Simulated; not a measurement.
# Th3P4 (I-43d): phonons and vibrational spectra, part 2 of 3

Wanted: phonon frequencies of Th3P4 (I-43d) and what follows from them.

DFT PBEsol, scalar-relativistic, plane waves, PAW.

So far. Step 3 (Relaxing to small forces for the phonons): The largest force component left is 0.34 meV/Å. The volume is held at 22.72 Å³/atom, so a pressure of -1.98 GPa remains at this level.

The database entry behind the starting cell is an old determination (1939), so it need not match the best structure at ambient conditions.

## (4) Zone-centre response

The zone centre comes first: it holds the modes that light can see, as far as symmetry allows. No field response is asked.

File input.yaml:

```yaml
crystal:
  lattice:
    - [-4.3, 4.3, 4.3]
    - [4.3, -4.3, 4.3]
    - [4.3, 4.3, -4.3]
  atoms:
    - { symbol: Th, position: [0.25, 0.625, 0.375] }
    - { symbol: Th, position: [0.375, 0.25, 0.625] }
    - { symbol: Th, position: [0.75, 0.875, 0.125] }
    - { symbol: Th, position: [0.125, 0.75, 0.875] }
    - { symbol: Th, position: [0.625, 0.375, 0.25] }
    - { symbol: Th, position: [0.875, 0.125, 0.75] }
    - { symbol: P, position: [0.1593944175, 0.1593944175, 0.1593944175] }
    - { symbol: P, position: [0.8406055825, 0.5, 0.0] }
    - { symbol: P, position: [0.5, 0.0, 0.3406055825] }
    - { symbol: P, position: [0.0, 0.8406055825, 0.5] }
    - { symbol: P, position: [0.3406055825, 0.5, 0.0] }
    - { symbol: P, position: [0.6593944175, 0.6593944175, 0.6593944175] }
    - { symbol: P, position: [0.0, 0.3406055825, 0.5] }
    - { symbol: P, position: [0.5, 0.0, 0.8406055825] }
kpoints:
  mp_grid: { grid: [6, 6, 6] }
hamiltonian:
  xc: pbesol
scf:
  occupations: { method: gaussian, width: 0.01 }
output:
  eigenvalues: true
phonons:
  method: dfpt
```

Launch:

```bash
> dft run input.yaml --threads 5 --pin off --max-ram 40960MiB --backend cuda --events-out ev --progress --plain --runs-dir out
```

Numbers of over 12 decimals in the logs are rounded to 6 here.

The program printed:

```text
[...]
GPU FFT provider: cuFFT
GPU libraries: cuBLAS 13.8.2, cuFFT 12.4.0, cuSOLVER 12.3.4
Crystal: 14 atoms, lattice volume = 318.028 Å³
Basis set: ecut = 420 eV, 6339 PW (Γ), exchange–correlation on 100×100×100 points (8 copies of the dense FFT grid, shifted against one another)
Bands: 70, of which v1, the nominal top of the filled ones, is band 56 counted from 1 (55 counted from 0)
Symmetry: 24 space group operations
k-points: 112 of 216 (irreducible under 1 space group operation, time reversal used)
[...]
GPU buffer pool allocated for 125000 grid points (all kernels)
[...]
SCF iter   1: F=—  HF=-84277.565778 eV  |F-HF|=—  |Δ(HF+E_count)|=         —  Δρ=6.55e-3  dr2=8.07e-2  ethr=1.77e-3  ⟨swp⟩=7.3  Hψ=39054  notcnv=0
[...]
SCF iter   8: F=-84277.564382 eV  HF=-84277.564382 eV  |F-HF|=2.91e-11  |Δ(HF+E_count)|=  1.16e-10  Δρ=5.71e-8  dr2=7.94e-12  ethr=1.00e-12  ⟨swp⟩=21.0  Hψ=55666  notcnv=0
SCF 1 converged in 8 iterations: F = -84277.564382 eV  dr2 = 7.94e-12
[...]
NSCF: frozen V_eff on 16 k-points
WARN: eigensolver did not converge (k=2): 1 band(s) unlocked after 3 eigensolves, warm-restarted (20 sweeps on the last) at ethr=1.01e-12 eV (storage-precision floor; scheduled 1.00e-12 eV) (lowest unlocked band 69, counted from 0; max residual 5.19e-6 eV among the unlocked bands, 5.19e-6 eV over every band; other slots of this pass that fall short are told together in one closing line; warning suppressed until the next SCF loop or pass starts)
[...]
DFPT response loops at q = (0, 0, 0) (fractional): preconditioner auto → Resta (q_TF=auto, 2.293 Å⁻¹)  ε∞=18.9 (no band partly filled); β = 1.00, the filter's whole step (`scf.mixing.beta` (0.50) is not read by the response loops at its default; to damp them type it under 1.00, their step now; it binds the ground state too); Anderson in place of MSR1; while a model of the screening serves, it and β = 1 on shorter waves in the place of filter and β
SCF converged after 8 iterations
Free energy (F): -84277.564382 eV
[...]
Internal energy: -84277.564382 eV  (E = F + TS)
E sigma→0 (E₀):  -84277.564382 eV
Fermi energy:    12.642703 eV
[...]
--- Band table (eV; the first three rows and the last of 112) ---
  k-point 0: bands = [... 52 lower, 11.9665, 12.2985, 12.2985, 12.2985, 12.7262, 12.7262, 13.4005, 13.4005, ... 10 higher]
  k-point 1: bands = [... 52 lower, 11.9397, 12.1648, 12.2037, 12.4427, 12.9985, 13.0785, 13.3691, 13.4254, ... 10 higher]
  k-point 2: bands = [... 52 lower, 11.7991, 11.8374, 12.0966, 12.4941, 13.2805, 13.4940, 13.6478, 13.7766, ... 10 higher]
  k-point 111: bands = [... 52 lower, 12.5566, 12.5566, 12.5566, 12.5566, 14.1754, 14.1754, 14.1754, 14.1754, ... 10 higher]
--- Phonons (Γ-DFPT): 3 representative perturbations + reference (Σ response iterations 13) ---
  ASR residual: 2.674e-5 → 0.000e0 eV/Å²; symmetrization residual: 3.042e-7 eV/Å²
  ASR residual per site (eV/Å²): 2.67e-5 2.67e-5 2.67e-5 2.67e-5 2.67e-5 2.67e-5 8.05e-6 8.05e-6 8.05e-6 8.05e-6 8.05e-6 8.05e-6 8.05e-6 8.05e-6
  Γ frequencies (cm⁻¹): 0.00 0.00 0.00 80.04 80.04 80.04 88.06 88.06 88.82 88.82 88.82 107.89 107.89 107.89 109.42 124.90 124.90 124.90 216.86 216.86 216.86 218.16 218.16 218.16 225.05 227.18 227.18 227.18 235.71 235.71 235.71 241.38 241.38 241.38 262.90 262.90 272.21 272.21 272.83 293.24 293.24 293.24
  non-analytic LO–TO correction: not included (Born effective charges unavailable; polar crystals: no LO–TO splitting at Γ)
```

The job ended after 12 s (1 × NVIDIA H100 80GB HBM3 with 5 threads of AMD EPYC 7R13 (Zen 3), shared host; peak memory 2.6 GiB).

Numbers from this step:

| Quantity | Value |
| --- | --- |
| sum-rule residual before enforcement | 2.67e-5 eV/Å² |
| point group | -43m |
| highest optical mode at the zone centre (no LO-TO term) | 293.2 cm⁻¹ |
| lowest optical zone-centre mode | 80.04 cm⁻¹ |

Without the LO-TO term. Patterns of degenerate modes are one choice out of their space. Modes at Γ, with each element's share of the kinetic energy; the lowest 24 and highest 6 of 42:

| mode | frequency (cm⁻¹) | symmetry | Th % | P % |
| --- | --- | --- | --- | --- |
| 1 | 0.0 | acoustic | 85 | 15 |
| 2 | 0.0 | acoustic | 85 | 15 |
| 3 | 0.0 | acoustic | 85 | 15 |
| 4 | 80.0 | T2 | 99 | 1 |
| 5 | 80.0 | T2 | 99 | 1 |
| 6 | 80.0 | T2 | 99 | 1 |
| 7 | 88.1 | E | 99 | 1 |
| 8 | 88.1 | E | 99 | 1 |
| 9 | 88.8 | T1 | 98 | 2 |
| 10 | 88.8 | T1 | 98 | 2 |
| 11 | 88.8 | T1 | 98 | 2 |
| 12 | 107.9 | T1 | 95 | 5 |
| 13 | 107.9 | T1 | 95 | 5 |
| 14 | 107.9 | T1 | 95 | 5 |
| 15 | 109.4 | A2 | 97 | 3 |
| 16 | 124.9 | T2 | 98 | 2 |
| 17 | 124.9 | T2 | 98 | 2 |
| 18 | 124.9 | T2 | 98 | 2 |
| 19 | 216.9 | T2 | 8 | 92 |
| 20 | 216.9 | T2 | 8 | 92 |
| 21 | 216.9 | T2 | 8 | 92 |
| 22 | 218.2 | T1 | 2 | 98 |
| 23 | 218.2 | T1 | 2 | 98 |
| 24 | 218.2 | T1 | 2 | 98 |
| 37 | 272.2 | E | 1 | 99 |
| 38 | 272.2 | E | 1 | 99 |
| 39 | 272.8 | A2 | 3 | 97 |
| 40 | 293.2 | T1 | 1 | 99 |
| 41 | 293.2 | T1 | 1 | 99 |
| 42 | 293.2 | T1 | 1 | 99 |

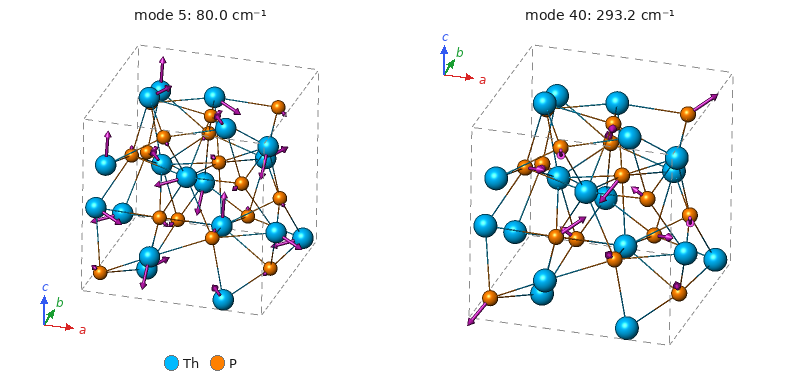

Displacement patterns of modes 5 and 40 at Γ; arrows are exaggerated. Some periodic images of atoms are drawn too.

Before it was imposed, the acoustic sum rule was missed by 2.7e-5 eV/Å². Small misses are needed for a sound result but don't prove that mesh and cutoff are converged. The lowest optical mode is real, 80.0 cm⁻¹.

## (5) Phonons on a q mesh

Stability and thermal properties need the whole zone. Linear response on a 2×2×2 q mesh gives force constants as far as a supercell of that size would.

Changes to input.yaml since step 4:

```diff
@@ -30 +30,8 @@
   method: dfpt
+  qmesh: [2, 2, 2]
+  temperatures: { t_max: 400, t_step: 50 }
+  qpath:
+    path:
+      - [[0.0, 0.0, 0.0], [0.5, -0.5, 0.5], [0.0, 0.0, 0.5], [0.0, 0.0, 0.0], [0.25, 0.25, 0.25], [0.5, -0.5, 0.5]]
+      - [[0.25, 0.25, 0.25], [0.0, 0.0, 0.5]]
+    npoints: 10
```

The program printed:

```text
Warning: phonons: the dynamical matrix that this run interpolates holds no multipole term above the dipole-dipole one, and a site of this crystal is no centre of inversion, so its interpolated transverse optical and acoustic branches and sound speeds can stay off near Gamma, and the density of states and the thermodynamics with them. What a run solves at a wave vector of phonons.qpoints, Gamma apart, where the deck admits one, is free of this, and under fd what a larger phonons.supercell samples
[...]
GPU FFT provider: cuFFT
GPU libraries: cuBLAS 13.8.2, cuFFT 12.4.0, cuSOLVER 12.3.4
Crystal: 14 atoms, lattice volume = 318.028 Å³
Basis set: ecut = 420 eV, 6339 PW (Γ), exchange–correlation on 100×100×100 points (8 copies of the dense FFT grid, shifted against one another)
Bands: 70, of which v1, the nominal top of the filled ones, is band 56 counted from 1 (55 counted from 0)
Symmetry: 24 space group operations
k-points: 16 of 216 (time reversal used)
[...]
GPU buffer pool allocated for 125000 grid points (all kernels)
[...]
SCF iter   1: F=—  HF=-84277.573232 eV  |F-HF|=—  |Δ(HF+E_count)|=         —  Δρ=6.56e-3  dr2=8.16e-2  ethr=1.77e-3  ⟨swp⟩=7.6  Hψ=5405  notcnv=0  defer=8
[...]
SCF iter   9: F=-84277.564382 eV  HF=-84277.564382 eV  |F-HF|=2.91e-11  |Δ(HF+E_count)|=  2.91e-11  Δρ=8.91e-9  dr2=2.53e-13  ethr=1.00e-12  ⟨swp⟩=20.6  Hψ=6975  notcnv=0
SCF 1 converged in 9 iterations: F = -84277.564382 eV  dr2 = 2.53e-13
[...]
GPU FFT provider: cuFFT
GPU libraries: cuBLAS 13.8.2, cuFFT 12.4.0, cuSOLVER 12.3.4
[...]
GPU buffer pool allocated for 125000 grid points (all kernels)
[...]
SCF iter   1: F=—  HF=-84277.564796 eV  |F-HF|=—  |Δ(HF+E_count)|=         —  Δρ=2.56e-7  dr2=9.72e-11  ethr=5.03e-8  ⟨swp⟩=8.0  Hψ=9995  notcnv=0  defer=1
eigensolver tolerance schedule: the retry pair's looser diagonalisation over-reported the residual by 579007.17 of it (diagonalisation noise at an unbounded share of the residual, at the tolerance the schedule requests for it); recorded, not acted on — ethr = c·dr2/N_el stays at c = 1.0e-1
[...]
SCF iter   2: F=—  HF=-84277.564382 eV  |F-HF|=—  |Δ(HF+E_count)|=   4.14e-4  Δρ=1.30e-7  dr2=2.83e-11  ethr=1.00e-12  ⟨swp⟩=4.8  Hψ=3526  notcnv=0
[...]
SCF iter   4: F=-84277.564382 eV  HF=-84277.564382 eV  |F-HF|=0.00e0  |Δ(HF+E_count)|=  4.07e-10  Δρ=3.68e-8  dr2=1.98e-12  ethr=1.00e-12  ⟨swp⟩=2.0  Hψ=2080  notcnv=0
SCF 2 converged in 4 iterations: F = -84277.564382 eV  dr2 = 1.98e-12
[...]
GPU FFT provider: cuFFT
GPU libraries: cuBLAS 13.8.2, cuFFT 12.4.0, cuSOLVER 12.3.4
k-points: 46 of 216 (irreducible under 4 space group operations, time reversal used)
GPU buffer pool allocated for 125000 grid points (all kernels)
[...]
SCF iter   3: F=-84277.564382 eV  HF=-84277.564382 eV  |F-HF|=0.00e0  |Δ(HF+E_count)|=    0.00e0  Δρ=6.54e-8  dr2=1.01e-11  ethr=1.00e-12  ⟨swp⟩=1.0  Hψ=6213  notcnv=0
SCF 3 converged in 3 iterations: F = -84277.564382 eV  dr2 = 1.01e-11
[...]
DFPT response loops at Γ: preconditioner auto → Resta (q_TF=auto, 2.293 Å⁻¹)  ε∞=18.9 (no band partly filled); β = 1.00, the filter's whole step (`scf.mixing.beta` (0.50) is not read by the response loops at its default; to damp them type it under 1.00, their step now; it binds the ground state too); Broyden in place of MSR1
── the response to a field inside a basis, on 6×6×6 k-points: an SCF that follows is theirs, and a resumed run solves both again ──
[...]
GPU FFT provider: cuFFT
GPU libraries: cuBLAS 13.8.2, cuFFT 12.4.0, cuSOLVER 12.3.4
Bands: 57, of which v1, the nominal top of the filled ones, is band 56 counted from 1 (55 counted from 0)
k-points: 14 of 216 (time reversal used)
[...]
GPU buffer pool allocated for 125000 grid points (all kernels)
GPU transforms: band sums: pruned to the plane-wave sphere, on 50×50×50
Eigensolver: Dense (14 Hₖ)
SCF iter   1: F=—  HF=-84277.331775 eV  |F-HF|=—  |Δ(HF+E_count)|=         —  Δρ=2.06e-4  dr2=6.95e-5  ethr=1.00e-1
[...]
SCF iter   4: F=-84277.331793 eV  HF=-84277.331793 eV  |F-HF|=4.50e-9  |Δ(HF+E_count)|=   8.61e-8  Δρ=4.13e-6  dr2=5.26e-8  ethr=6.58e-10
SCF 1 converged in 4 iterations: F = -84277.331793 eV  dr2 = 5.26e-8
[...]
SCF converged after 9 iterations
Free energy (F): -84277.564382 eV
[...]
Internal energy: -84277.564382 eV  (E = F + TS)
E sigma→0 (E₀):  -84277.564382 eV
Fermi energy:    12.642703 eV
[...]
--- Band table (eV; the first three rows and the last of 16) ---
  k-point 0: bands = [... 52 lower, 11.9665, 12.2985, 12.2985, 12.2985, 12.7262, 12.7262, 13.4005, 13.4005, ... 10 higher]
  k-point 1: bands = [... 52 lower, 11.9397, 12.1648, 12.2037, 12.4427, 12.9985, 13.0785, 13.3691, 13.4254, ... 10 higher]
  k-point 2: bands = [... 52 lower, 11.7991, 11.8374, 12.0966, 12.4941, 13.2805, 13.4940, 13.6478, 13.7766, ... 10 higher]
  k-point 15: bands = [... 52 lower, 12.5566, 12.5566, 12.5566, 12.5566, 14.1754, 14.1754, 14.1754, 14.1754, ... 10 higher]
[...]
ASR residual: 8.587e-6 → 0.000e0 eV/Å²; symmetrization residual: 1.556e-7 eV/Å²
[...]
Unit cell's response to a homogeneous field: 3 representative field directions (Σ response iterations 9)
  ε∞ (high-frequency dielectric tensor):
       25.376693    -0.000000     0.000000
       -0.000000    25.376693    -0.000000
        0.000000    -0.000000    25.376693
  ε⁰ (static dielectric tensor): not given — the deck does not say what the cell's rigid motions are, and on a molecule in a box or a wire the rigid rotations would enter the sum over the modes at Γ. For a crystal or a slab, whose only rigid motions are the translations, set phonons.rigid_motions: translations.
  Born effective charges Z* (e; rows j = field, columns β = displacement):
    site 0:
         5.26615   -0.00000   -0.00000
        -0.00000    4.96098   -0.53104
        -0.00000    0.53104    4.96098
    site 1:
         4.96098   -0.00000    0.53104
        -0.00000    5.26615   -0.00000
        -0.53104   -0.00000    4.96098
    site 2:
         5.26615   -0.00000    0.00000
        -0.00000    4.96098    0.53104
         0.00000   -0.53104    4.96098
    site 3:
         4.96098    0.00000   -0.53104
         0.00000    5.26615   -0.00000
         0.53104    0.00000    4.96098
    site 4:
         4.96098   -0.53104   -0.00000
         0.53104    4.96098   -0.00000
         0.00000   -0.00000    5.26615
    site 5:
         4.96098    0.53104   -0.00000
        -0.53104    4.96098    0.00000
        -0.00000   -0.00000    5.26615
    site 6:
        -3.79703   -0.49696    0.10089
         0.10089   -3.79703   -0.49696
        -0.49696    0.10089   -3.79703
    site 7:
        -3.79703   -0.10089    0.49696
         0.49696   -3.79703    0.10089
        -0.10089   -0.49696   -3.79703
    site 8:
        -3.79703   -0.49696   -0.10089
         0.10089   -3.79703    0.49696
         0.49696   -0.10089   -3.79703
    site 9:
        -3.79703   -0.10089   -0.49696
         0.49696   -3.79703   -0.10089
         0.10089    0.49696   -3.79703
    site 10:
        -3.79703    0.49696   -0.10089
        -0.10089   -3.79703   -0.49696
         0.49696    0.10089   -3.79703
    site 11:
        -3.79703    0.10089   -0.49696
        -0.49696   -3.79703    0.10089
         0.10089   -0.49696   -3.79703
    site 12:
        -3.79703    0.49696    0.10089
[...]
site 13:
[...]
Z* charge neutrality: 1.824e-2 e pre-enforcement
  solved inside a basis spanned on the 6×6×6 k-mesh, on 6×6×6 k-points, its susceptibility summed on 10×10×10: ε∞ is read to err by 1.5e-1, Z* by 3.2e-2 e; Z* is corrected for what the basis lacks
  optical modes at Γ without the LO–TO term, one row a degenerate level:
      ω (cm⁻¹)  modes    IR ((D/Å)²/amu)
[...]
optical modes at Γ + LO–TO along q̂ = [1.0000, 0.0000, 0.0000]:
      ω (cm⁻¹)  modes    IR ((D/Å)²/amu)
[...]
optical modes at Γ + LO–TO along q̂ = [0.0000, 1.0000, 0.0000]:
      ω (cm⁻¹)  modes    IR ((D/Å)²/amu)
[...]
optical modes at Γ + LO–TO along q̂ = [0.0000, 0.0000, 1.0000]:
      ω (cm⁻¹)  modes    IR ((D/Å)²/amu)
[...]
218.16      3             0.0000
        220.90      1             0.7522
        225.05      1             0.0000
        227.18      2            96.9022
        235.71      3             0.0000
        238.27      1             1.6384
        241.38      2            28.9075
        262.90      2             0.0000
        272.21      2             0.0000
        272.83      1             0.0000
        280.17      1           100.4251
        293.24      3             0.0000
--- Phonons (arbitrary-q DFPT): 3 irreducible q on the 2×2×2 mesh ---
  q = [0.0000, 0.0000, 0.0000] (star 1, of the zone-centre solve; hermiticity 3.33e-8, symmetrization 9.54e-14): -0.00 -0.00 0.00 80.04 80.04 80.04 88.06 88.06 88.82 88.82 88.82 107.89 107.89 107.89 109.42 124.90 124.90 124.90 216.86 216.86 216.86 218.16 218.16 218.16 225.05 227.18 227.18 227.18 235.71 235.71 235.71 241.38 241.38 241.38 262.90 262.90 272.21 272.21 272.83 293.24 293.24 293.24
  q = [0.0000, 0.0000, -0.5000] (star 6, 12 solved perturbations in 1212 linear systems a pass and spin channel, the states on 46 of 216 k-point pairs; hermiticity 1.73e-7, symmetrization 3.17e-14): 59.37 59.37 64.44 64.44 78.37 78.37 82.91 82.91 86.16 86.16 96.07 96.07 106.52 106.52 107.39 107.39 129.25 129.25 211.98 211.98 215.91 215.91 224.48 224.48 231.29 231.29 231.77 231.77 243.55 243.55 249.17 249.17 253.55 253.55 256.71 256.71 265.28 265.28 284.66 284.66 292.13 292.13
[...]
sum rule: each row above includes the acoustic sum rule's correction from the zone centre's row sums; it moved no ω² by more than (0.12 cm⁻¹)²
  mesh force constants: q→R imaginary residual 1.53e-17; ASR residual 8.587e-6 → 0.000e0 eV/Å²; symmetrization residual 6.217e-15 eV/Å²
  interpolated dispersion: 63 rows × 42 modes
  density of states and harmonic sums: on the 10×10×10 q-mesh, interpolated from the force constants of a 2×2×2 supercell (with the dipole–dipole term)
  largest difference from the sums on the solved wave vectors: F 3.01e-2 eV, S 1.08e-4 and C_V 3.18e-5 eV/K
  zero-point energy: 0.466959 eV/cell   skipped modes (ω ≤ 0): 3   left out of the sums: 7.14e-5 of the cell's modes: C_V's classical limit lies that fraction below 3 k_B per atom; for a crystal, a wire or a layer, F and S can be off by more, and a phonons.interpolated_qmesh denser along its periods is the remedy for the sampling
```

The job ended after 88 s (1 × NVIDIA H100 80GB HBM3 with 5 threads; peak memory 6.1 GiB).

Numbers from this step:

```
sum-rule residual before enforcement                       : 8.59e-6 eV/Å²
lowest frequency on the path                               : 0 cm⁻¹
highest frequency on the path or at a solved wavevector    : 296.9 cm⁻¹
mean frequency                                             : 179.3 cm⁻¹
Debye temperature (second moment)                          : 366 K
logarithmic mean frequency                                 : 157 cm⁻¹
lowest mode on the q mesh (acoustic modes at Γ apart)      : 59.37 cm⁻¹
zero-point energy per atom                                 : 33.35 meV
heat capacity at 300 K                                     : 23.21 J/(mol atoms K)
vibrational entropy at 300 K                               : 32.91 J/(mol atoms K)
edges of the widest gap between branches, on path and mesh : 129.4, 199.4 cm⁻¹
```

Frequencies (cm⁻¹) solved at each irreducible wavevector; negative means imaginary. Frequencies by wavevector, by row:

| q in reciprocal lattice units | star | mode 1 | mode 2 | mode 3 | mode 4 | mode 40 | mode 41 | mode 42 |
| --- | --- | --- | --- | --- | --- | --- | --- | --- |
| 0 0 0 | 1 | 0 | 0 | 0 | 80 | 293.2 | 293.2 | 293.2 |
| 0 0 -0.5 | 6 | 59.4 | 59.4 | 64.4 | 64.4 | 284.7 | 292.1 | 292.1 |
| -0.5 -0.5 -0.5 | 1 | 74.6 | 74.6 | 74.6 | 74.6 | 279 | 279 | 279 |

(Part 2 of 3 ends here.)

[Logs are printed without paths, hosts, clocks, repeated set-up lines and the standing remarks that a program may print on its own settings, such as how far it seeks lower states.]

[Hosts, paths, dates, database ids (printed as entryN), source tags and the programs' standing remarks are cut or masked in the printed files.]
